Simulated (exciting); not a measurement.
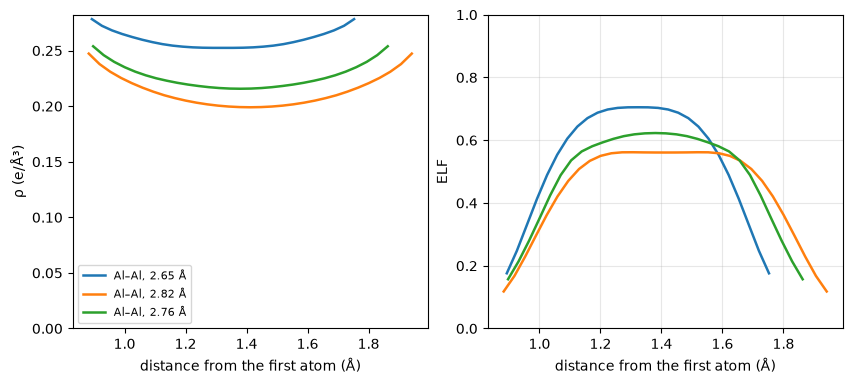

*Al. Electron density and ELF along straight lines between neighbouring atoms. The curves leave out the atomic cores.*

Space group P-1; a structure from a database of computed crystals, not necessarily the ambient phase.

These are results of Kohn-Sham DFT of a periodic cell, PBE, all-electron LAPW+lo, shipped species files (exciting sodium), not measurements.

The calculation treats all electrons.

```yaml
crystal:
  lattice:
    - [1.47948, -1.59764, 1.50228]
    - [-1.51803, -1.69548, -1.56156]
    - [1.61445, 1.63620, -1.59870]
  atoms:
    - { symbol: Al, position: [0.00000, 0.00000, 0.00000] }
```

> Compare the contacts.

Al–Al (2.65 Å): the density is about 0.25 e/Å³ at the midpoint; the ELF peaks at about 0.70 between the atoms.
Al–Al (2.82 Å): ρ at the midpoint is about 0.2 e/Å³; the ELF reaches about 0.55 near the midpoint.
Al–Al (2.76 Å): ρ is about 0.22 e/Å³ halfway; the ELF peaks at about 0.60 between the atoms.

Timing: the PBE single point behind this took 1.8 min of wall time on one thread of AMD EPYC 7R13 (Zen 3). Command: `OMP_NUM_THREADS=1 exciting_smp`. The host was shared with other jobs, which can slow a run.
